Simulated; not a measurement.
NiSi: geometry relaxation (part 1 of 2)

NiSi (Pnma, 16 atoms in the cell), computed with DFT PBEsol, scalar-relativistic, plane waves, PAW, no spin polarisation.

The structure derives from an entry of the Crystallography Open Database. It belongs to a series of runs on one base structure; here: 8 of 8 Ge sites taken by Si, cell and atoms relaxed.

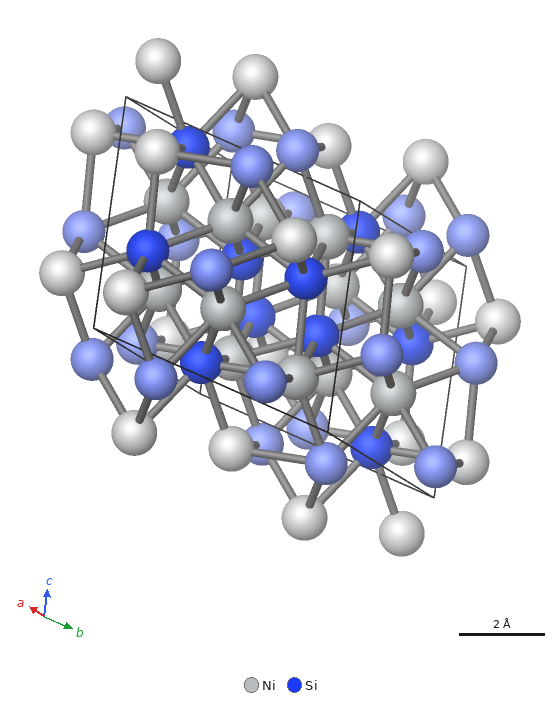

*The starting structure (ball-and-stick view of the cell of the calculation, seen at an oblique angle; neighbours outside the cell are drawn fainter). An atom can appear more than once, as a periodic image.*

The input
```yaml
crystal:
  lattice:
    - [-5.086655253, -3.3590769528, 0.0]
    - [5.086655253, -3.3590769528, 0.0]
    - [0.0, 3.3590769528, 5.5267263535]
  atoms:
    - { symbol: Ni, position: [0.7234375387, 0.7139152207, 0.1873527594] }
    - { symbol: Ni, position: [0.2234375387, 0.2139152207, 0.1873527594] }
    - { symbol: Ni, position: [0.7765624613, 0.7860847793, 0.8126472406] }
    - { symbol: Ni, position: [0.2765624613, 0.2860847793, 0.8126472406] }
    - { symbol: Ni, position: [0.4639152207, 0.9734375387, 0.6873527594] }
    - { symbol: Ni, position: [0.9639152207, 0.4734375387, 0.6873527594] }
    - { symbol: Ni, position: [0.0360847793, 0.5265624613, 0.3126472406] }
    - { symbol: Ni, position: [0.5360847793, 0.0265624613, 0.3126472406] }
    - { symbol: Si, position: [0.0076026649, 0.8290080808, 0.5866107456] }
    - { symbol: Si, position: [0.5076026649, 0.3290080808, 0.5866107456] }
    - { symbol: Si, position: [0.4923973351, 0.6709919192, 0.4133892544] }
    - { symbol: Si, position: [0.9923973351, 0.1709919192, 0.4133892544] }
    - { symbol: Si, position: [0.0790080808, 0.7576026649, 0.0866107456] }
    - { symbol: Si, position: [0.5790080808, 0.2576026649, 0.0866107456] }
    - { symbol: Si, position: [0.4209919192, 0.7423973351, 0.9133892544] }
    - { symbol: Si, position: [0.9209919192, 0.2423973351, 0.9133892544] }
basis:
  ecutwfc: 420
kpoints:
  mp_grid: { grid: [8, 8, 8] }
hamiltonian:
  xc: pbesol
scf:
  occupations: { method: gaussian, width: 0.1 }
output:
  forces: true
  stress: true
  eigenvalues: true
relax:
  adjacent_minimum: "off"
  f_tol: 0.015
  max_steps: 60
  cell: { stress_tol: 0.15 }
```

Run on 2 threads of Arm Neoverse V2, 128 GiB of memory available, shared host.

Launched with:
```bash
dft run input.yaml --threads 2 --pin off --max-ram 5120MiB --backend cpu --events-out ev --progress --plain --runs-dir out
```

Log
```
Engine: dft, aarch64-unknown-linux-gnu
Pseudopotentials: kind: paw
Pseudopotential: Ni, paw, valence charge 18, recommended cutoff 420 eV (normal), Ni.paw
Pseudopotential: Si, paw, valence charge 4, recommended cutoff 420 eV (normal), Si.paw
Functional definition: PBEsol
  exchange = pbesol_x
  correlation = pbesol_c
Crystal: 16 atoms, lattice volume = 188.864 Å³
Basis set: ecut = 420 eV, 3677 PW (Γ), exchange–correlation on 90×90×90 points (8 copies of the dense FFT grid, shifted against one another)
Bands: 106, of which v1, the nominal top of the filled ones, is band 88 counted from 1 (87 counted from 0)
Symmetry: 16 space group operations
Space group: Pnma (ITA 62), of the structure as read, at distance tolerance 5.7e-5 Å
k-points: 95 of 512
Non-local potential: Ni, projectors of the file, l = 0: 3, l = 1: 2, l = 2: 3, l = 3: 1
Non-local potential: Si, projectors of the file, l = 0: 2, l = 1: 2, l = 2: 2
PAW form: soft (Blöchl's): semilocal exchange-correlation on the pseudo side does not see the compensation charge
PAW frozen core: Ni, regenerated for the run's functional, and the local potential with it (the file was generated under x = pbe(κ = 0.804, μ = 0.2195149727645171), c = pbe(β = 0.06672455060314922))
PAW frozen core: Si, regenerated for the run's functional, and the local potential with it (the file was generated under x = pbe(κ = 0.804, μ = 0.2195149727645171), c = pbe(β = 0.06672455060314922))
PAW one-centre angular grid: Ni, 590 points (default); XC on 64 Gauss nodes
PAW one-centre angular grid: Si, 110 points (default); XC on 64 Gauss nodes
Initial density: superposition of atomic densities (neutral atoms: chi_scale 0, normalization atom), corrected by the library's trained network
Initial wavefunctions: pseudopotential atomic-orbital guess
Functional: x = pbesol(κ = 0.804, μ = 0.12345679012345678), c = pbesol(β = 0.046)
SCF iter   1: F=—  HF=-51421.237710 eV  |F-HF|=—  |Δ(HF+E_count)|=         —  Δρ=1.60e-2  dr2=2.53e-1  ethr=1.77e-3  ⟨swp⟩=5.9  Hψ=38143  notcnv=0  defer=110
preconditioner: auto → Kerker (q_TF=auto, 2.696 Å⁻¹)  [metal: Δε(μ)=0.037 eV  Ē_g=7.196 eV  σ=0.100 eV  W_gap=0.20  n_scr=66 (ndim 8)  ℏωp=28.6 eV  f_vac=0.000  D(μ)=3.30/eV (n_scr^D=16)]
SCF iter   2: F=—  HF=-51421.197680 eV  |F-HF|=—  |Δ(HF+E_count)|=   4.00e-2  Δρ=3.74e-3  dr2=1.31e-2  ethr=1.44e-4  ⟨swp⟩=2.6  Hψ=18604  notcnv=0  defer=961
SCF iter   3: F=—  HF=-51421.195656 eV  |F-HF|=—  |Δ(HF+E_count)|=   2.02e-3  Δρ=1.10e-3  dr2=1.31e-3  ethr=7.42e-6  ⟨swp⟩=1.8  Hψ=11750  notcnv=0  defer=961
SCF iter   4: F=—  HF=-51421.195298 eV  |F-HF|=—  |Δ(HF+E_count)|=   3.57e-4  Δρ=2.29e-4  dr2=8.82e-5  ethr=7.44e-7  ⟨swp⟩=2.0  Hψ=13856  notcnv=0  defer=961
SCF iter   5: F=—  HF=-51421.195302 eV  |F-HF|=—  |Δ(HF+E_count)|=   3.73e-6  Δρ=4.61e-5  dr2=4.77e-6  ethr=5.01e-8  ⟨swp⟩=2.1  Hψ=14376  notcnv=0  defer=961
SCF iter   6: F=—  HF=-51421.195301 eV  |F-HF|=—  |Δ(HF+E_count)|=   8.59e-7  Δρ=1.90e-5  dr2=4.82e-7  ethr=2.71e-9  ⟨swp⟩=2.0  Hψ=15011  notcnv=0  defer=961
SCF iter   7: F=-51421.195301 eV  HF=-51421.195301 eV  |F-HF|=1.08e-8  |Δ(HF+E_count)|=   2.34e-8  Δρ=4.02e-6  dr2=2.81e-8  ethr=5.68e-11  ⟨swp⟩=10.1  Hψ=47259  notcnv=0
SCF 1 converged in 7 iterations: F = -51421.195301 eV  dr2 = 2.81e-8
  greatest PAW one-centre occupation: 1.001 electrons in one spin orbital (limit 2), on the Ni atom at site 7 (counted from 0), in its partial waves of l = 1
relax step   1: F+E_penalty+E_count = -51421.19530121 eV  Δ(F+E_penalty+E_count) = +0.000e0 eV  max|allowed force component| = 1.312e-2 eV/Å  Δτ_max = 0.0000 Å  P = +0.008 GPa  Ω = 188.864 Å³  (7 SCF iters, dr2 threshold 1.00e-7 eV, accepted)
Crystal: 16 atoms, lattice volume = 188.865 Å³
Initial density: handed on by an earlier stage of this run
Initial wavefunctions: those handed on with the density
iter 1 solved again at ethr=6.45e-8 eV; its pass at ethr=3.10e-3 eV (dr2=1.14e-4 eV) is discarded
SCF iter   1: F=—  HF=-51421.196827 eV  |F-HF|=—  |Δ(HF+E_count)|=         —  Δρ=3.14e-4  dr2=1.20e-4  ethr=6.45e-8  ⟨swp⟩=3.0  Hψ=47469  notcnv=0
preconditioner: auto → Kerker (q_TF=auto, 2.696 Å⁻¹)  [metal: Δε(μ)=0.042 eV  Ē_g=7.216 eV  σ=0.100 eV  W_gap=0.23  n_scr=66 (ndim 8)  ℏωp=28.6 eV  f_vac=0.000  D(μ)=3.21/eV (n_scr^D=16)]
SCF iter   2: F=—  HF=-51421.196805 eV  |F-HF|=—  |Δ(HF+E_count)|=   2.22e-5  Δρ=1.56e-4  dr2=3.94e-5  ethr=6.45e-8  ⟨swp⟩=1.0  Hψ=10070  notcnv=0
SCF iter   3: F=—  HF=-51421.196793 eV  |F-HF|=—  |Δ(HF+E_count)|=   1.19e-5  Δρ=3.89e-5  dr2=3.24e-6  ethr=2.24e-8  ⟨swp⟩=2.1  Hψ=15214  notcnv=0
iter 4 did not close the SCF: its close was put off for the readings that it lacked (scf_convergence_deferred on its scf_iter line)
SCF iter   4: F=-51421.196792 eV  HF=-51421.196792 eV  |F-HF|=2.45e-7  |Δ(HF+E_count)|=   7.66e-7  Δρ=1.69e-5  dr2=3.41e-7  ethr=1.84e-9  ⟨swp⟩=2.0  Hψ=14762  notcnv=0
iter 5 did not close the SCF: its close was put off for the readings that it lacked (scf_convergence_deferred on its scf_iter line)
SCF iter   5: F=-51421.196792 eV  HF=-51421.196792 eV  |F-HF|=5.63e-9  |Δ(HF+E_count)|=   7.21e-8  Δρ=2.59e-6  dr2=1.27e-8  ethr=1.94e-10  ⟨swp⟩=2.3  Hψ=14636  notcnv=0
SCF iter   6: F=-51421.196792 eV  HF=-51421.196792 eV  |F-HF|=5.75e-10  |Δ(HF+E_count)|=   2.34e-9  Δρ=9.69e-7  dr2=1.39e-9  ethr=7.21e-12  ⟨swp⟩=2.7  Hψ=31059  notcnv=0
SCF 2 converged in 6 iterations: F = -51421.196792 eV  dr2 = 1.39e-9
relax step   2: F+E_penalty+E_count = -51421.19679195 eV  Δ(F+E_penalty+E_count) = -1.491e-3 eV  max|allowed force component| = 8.907e-3 eV/Å  Δτ_max = 0.0016 Å  P = -0.002 GPa  Ω = 188.865 Å³  energy of the carried Pulay correction = +3.967e-6 eV  (6 SCF iters, dr2 threshold 6.94e-7 eV, accepted)
Crystal: 16 atoms, lattice volume = 188.833 Å³
Basis set: ecut = 420 eV, 3685 PW (Γ), exchange–correlation on 90×90×90 points (8 copies of the dense FFT grid, shifted against one another)
iter 1 solved again at ethr=3.66e-8 eV; its pass at ethr=3.10e-3 eV (dr2=6.44e-5 eV) is discarded
SCF iter   1: F=—  HF=-51421.197040 eV  |F-HF|=—  |Δ(HF+E_count)|=         —  Δρ=1.96e-4  dr2=6.21e-5  ethr=3.66e-8  ⟨swp⟩=2.6  Hψ=38049  notcnv=0
preconditioner: auto → Kerker (q_TF=auto, 2.696 Å⁻¹)  [metal: Δε(μ)=0.029 eV  Ē_g=7.217 eV  σ=0.100 eV  W_gap=0.16  n_scr=66 (ndim 8)  ℏωp=28.6 eV  f_vac=0.000  D(μ)=3.21/eV (n_scr^D=16)]
SCF iter   2: F=—  HF=-51421.197030 eV  |F-HF|=—  |Δ(HF+E_count)|=   1.02e-5  Δρ=1.01e-4  dr2=2.17e-5  ethr=3.53e-8  ⟨swp⟩=1.0  Hψ=10070  notcnv=0
SCF iter   3: F=—  HF=-51421.197023 eV  |F-HF|=—  |Δ(HF+E_count)|=   6.62e-6  Δρ=3.50e-5  dr2=2.43e-6  ethr=1.23e-8  ⟨swp⟩=2.0  Hψ=14849  notcnv=0
SCF iter   4: F=—  HF=-51421.197022 eV  |F-HF|=—  |Δ(HF+E_count)|=   5.88e-7  Δρ=1.17e-5  dr2=1.59e-7  ethr=1.38e-9  ⟨swp⟩=2.0  Hψ=14460  notcnv=0
iter 5 did not close the SCF: its close was put off for the readings that it lacked (scf_convergence_deferred on its scf_iter line)
SCF iter   5: F=-51421.197022 eV  HF=-51421.197022 eV  |F-HF|=2.66e-9  |Δ(HF+E_count)|=   3.53e-8  Δρ=2.16e-6  dr2=6.05e-9  ethr=9.05e-11  ⟨swp⟩=2.0  Hψ=17729  notcnv=0
SCF iter   6: F=-51421.197022 eV  HF=-51421.197022 eV  |F-HF|=2.33e-10  |Δ(HF+E_count)|=  1.38e-10  Δρ=6.30e-7  dr2=5.63e-10  ethr=3.44e-12  ⟨swp⟩=2.5  Hψ=33103  notcnv=0
the search or the solves at the SCF's close seem to have found levels that the self-consistency loop had missed (the run counts 2). By its estimate they hold under 1e-12 electrons; where the run keeps them, the occupations were computed again with them
SCF 3 converged in 6 iterations: F = -51421.197022 eV  dr2 = 5.63e-10
  greatest PAW one-centre occupation: 1.001 electrons in one spin orbital (limit 2), on the Ni atom at site 3 (counted from 0), in its partial waves of l = 1
relax step   3: F+E_penalty+E_count = -51421.19702243 eV  Δ(F+E_penalty+E_count) = -2.305e-4 eV  max|allowed force component| = 4.196e-3 eV/Å  Δτ_max = 0.0010 Å  P = +0.008 GPa  Ω = 188.833 Å³  energy of the carried Pulay correction = +1.687e-5 eV  (6 SCF iters, dr2 threshold 6.71e-8 eV, accepted)
Initial wavefunctions: pseudopotential atomic-orbital guess (no wavefunctions were taken with the density)
iter 1 solved again at ethr=4.71e-7 eV; its pass at ethr=3.10e-3 eV (dr2=8.30e-4 eV) is discarded
SCF iter   1: F=—  HF=-51421.196969 eV  |F-HF|=—  |Δ(HF+E_count)|=         —  Δρ=1.07e-4  dr2=4.44e-7  ethr=4.71e-7  ⟨swp⟩=3.0  Hψ=62323  notcnv=0
eigensolver tolerance schedule: the retry pair's looser diagonalisation over-reported the residual by 1869.14 of it (diagonalisation noise at 0.40 of the residual, at the tolerance the schedule requests for it); recorded, not acted on — ethr = c·dr2/N_el stays at c = 1.0e-1
preconditioner: auto → Kerker (q_TF=auto, 2.696 Å⁻¹)  [metal: Δε(μ)=0.028 eV  Ē_g=7.216 eV  σ=0.100 eV  W_gap=0.16  n_scr=66 (ndim 8)  ℏωp=28.6 eV  f_vac=0.000  D(μ)=3.22/eV (n_scr^D=16)]
SCF iter   2: F=—  HF=-51421.197009 eV  |F-HF|=—  |Δ(HF+E_count)|=   4.08e-5  Δρ=5.42e-5  dr2=1.15e-7  ethr=2.52e-10  ⟨swp⟩=3.0  Hψ=19995  notcnv=0
iter 3 did not close the SCF: its close was put off for the readings that it lacked (scf_convergence_deferred on its scf_iter line)
SCF iter   3: F=-51421.197011 eV  HF=-51421.197011 eV  |F-HF|=2.04e-10  |Δ(HF+E_count)|=   1.33e-6  Δρ=4.80e-7  dr2=2.13e-10  ethr=6.51e-11  ⟨swp⟩=1.0  Hψ=10070  notcnv=0
iter 4 did not close the SCF: its close was put off for the readings that it lacked (scf_convergence_deferred on its scf_iter line)
SCF iter   4: F=-51421.197011 eV  HF=-51421.197011 eV  |F-HF|=1.46e-11  |Δ(HF+E_count)|=  7.28e-12  Δρ=1.16e-7  dr2=1.64e-11  ethr=1.00e-12  ⟨swp⟩=1.4  Hψ=11242  notcnv=0
iter 5 did not close the SCF: its close was put off for the readings that it lacked (scf_convergence_deferred on its scf_iter line)
SCF iter   5: F=-51421.197011 eV  HF=-51421.197011 eV  |F-HF|=2.91e-11  |Δ(HF+E_count)|=  7.28e-12  Δρ=6.94e-8  dr2=7.67e-12  ethr=1.00e-12  ⟨swp⟩=1.0  Hψ=10070  notcnv=0
iter 6 did not close the SCF: its close was put off for the readings that it lacked (scf_convergence_deferred on its scf_iter line)
SCF iter   6: F=-51421.197011 eV  HF=-51421.197011 eV  |F-HF|=2.91e-11  |Δ(HF+E_count)|=  2.18e-11  Δρ=1.10e-8  dr2=3.14e-13  ethr=1.00e-12  ⟨swp⟩=1.0  Hψ=10070  notcnv=0
SCF iter   7: F=-51421.197011 eV  HF=-51421.197011 eV  |F-HF|=1.46e-11  |Δ(HF+E_count)|=  2.91e-11  Δρ=3.48e-9  dr2=1.58e-14  ethr=1.00e-12  ⟨swp⟩=2.3  Hψ=22491  notcnv=0
SCF 4 converged in 7 iterations: F = -51421.197011 eV  dr2 = 1.58e-14
relax step   4: F+E_penalty+E_count = -51421.19701078 eV  Δ(F+E_penalty+E_count) = +1.165e-5 eV  max|allowed force component| = 4.183e-3 eV/Å  Δτ_max = 0.0000 Å  P = +0.008 GPa  Ω = 188.833 Å³  stress off target by 2.04e-2 GPa  SCF on the basis re-selected at this cell (its energy is not comparable with the rows above)  (7 SCF iters)
```

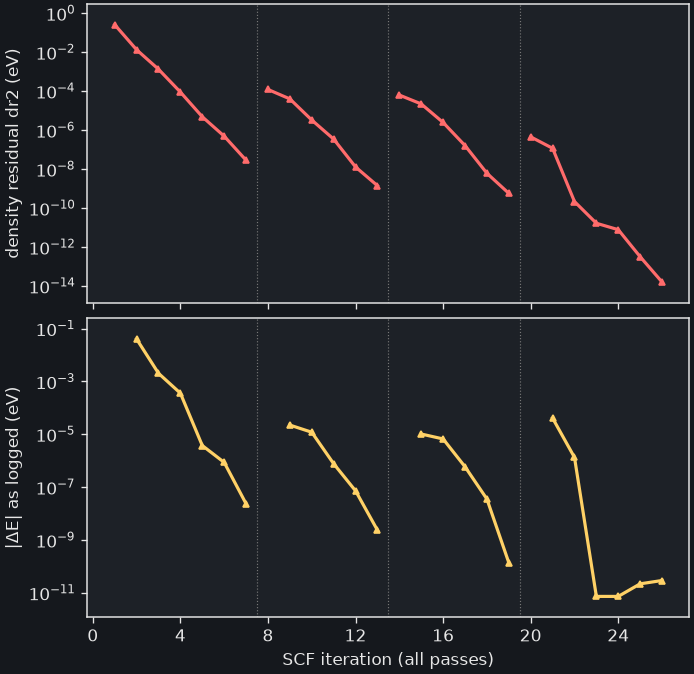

*Convergence of the self-consistent field: density residual dr2 and size of the energy change against the SCF iteration. The dotted lines part the SCF passes of the relaxation: geometry steps, rejected trials and re-solves on a re-selected basis.*

The passes take 7, 6, 6 and 7 iterations.

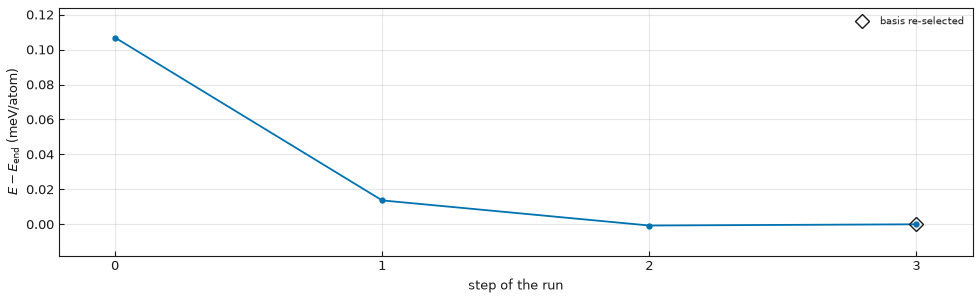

*Progress of the relaxation, step by step (the first geometry is step 0 here and step 1 in the log).*

After 2 geometry steps the energy has fallen by 0.1 meV per atom. Largest force component: 0.013 eV/Å at the start, 0.0042 eV/Å at the end. Pressure: 0.01 GPa at the start and 0.01 GPa at the end. The atoms keep their places relative to the cell (all moves are under 0.005 Å). A last SCF at the same geometry on a re-selected plane-wave basis shifts the energy by +0.0 meV per atom.

```
basis re-selected at this cell: Δ(F+E_penalty+E_count) = +1.165e-5 eV, ΔP = +0.000 GPa vs the last step (what re-selecting the basis moved, of the pressure what is left beyond the Pulay correction that the steps carried, after the strain that the cell walked since its last selection, with what the two solves' SCF thresholds leave and, on support functions, any second-order correction that the steps lacked; it is no measure of the basis error at this ecutwfc). This SCF's stress stands 2.04e-2 GPa from its target on what of the cell is left free (relax.cell.stress_tol is 1.50e-1 GPa) and its largest allowed force component is 4.18e-3 eV/Å (relax.f_tol is 1.50e-2 eV/Å): within both
SCF converged after 7 iterations
Free energy (F): -51421.197011 eV
Harris-Foulkes:  -51421.197011 eV  (|F-HF|=1.46e-11)
Internal energy: -51421.180933 eV  (E = F + TS)
E sigma→0 (E₀):  -51421.188972 eV
Entropy (-TS):   -0.016078 eV (-1.005 meV/atom)
Fermi energy:    15.100091 eV
--- Per-component energies (eV) ---
  E_band       = -2546.686729
  E_kinetic    = 2632.426188
  E_local      = -35424.347048  (includes V_loc(G=0)·N_el)
  E_nonlocal   = 5279.523050
  E_hartree    = 15223.760378
  E_xc         = -1137.133059
  E_vxc        = -1280.852758  (∫ρ·V_xc dr)
  E_paw        = -16745.907651  (= ΣΔE_a)
  E_vpaw       = -4200.961227  (= ΣTr[D̂ρ^β])
  E_aug_tail   = 0.004294  (compensation charges beyond the density's cutoff)
  E_ewald      = -21251.337880
  E_core_change = 1.830796  (= ΣΔE_core)
  E_smearing   = -0.016078  (= −TS)
  E_closure    = 0.000000  (closes the sum)
  Σ components = -51421.197011   (vs F -51421.197011, Δ=0.00e0)
--- Forces (eV/Å), atoms counted from 1 ---
  atom   1  Ni     0.00402848    -0.00000000    -0.00219658
  atom   2  Ni     0.00402848    -0.00000000    -0.00219658
  atom   3  Ni    -0.00402848     0.00000000     0.00219658
  atom   4  Ni    -0.00402848     0.00000000     0.00219658
  atom   5  Ni    -0.00402848     0.00000000    -0.00219658
  atom   6  Ni    -0.00402848     0.00000000    -0.00219658
  atom   7  Ni     0.00402848     0.00000000     0.00219658
  atom   8  Ni     0.00402848     0.00000000     0.00219658
  atom   9  Si     0.00418296    -0.00000000     0.00043212
  atom  10  Si     0.00418296    -0.00000000     0.00043212
  atom  11  Si    -0.00418296     0.00000000    -0.00043212
  atom  12  Si    -0.00418296     0.00000000    -0.00043212
  atom  13  Si    -0.00418296     0.00000000     0.00043212
  atom  14  Si    -0.00418296     0.00000000     0.00043212
  atom  15  Si     0.00418296    -0.00000000    -0.00043212
  atom  16  Si     0.00418296    -0.00000000    -0.00043212
  max |Σ_I F_I| component: 2.01e-17 eV/Å
--- Stress (GPa, compression-positive) ---
        0.020355       0.000000      -0.000000
        0.000000       0.001795       0.000000
       -0.000000       0.000000       0.002659
  P = ⅓ Tr σ = 0.0083 GPa (0.083 kbar)
```

Cost: the PBEsol cell relaxation behind this (16 atoms in its input) took 5.6 min of wall time on 2 threads of Arm Neoverse V2. The machine was shared, so the time is rough. The program was a development build.
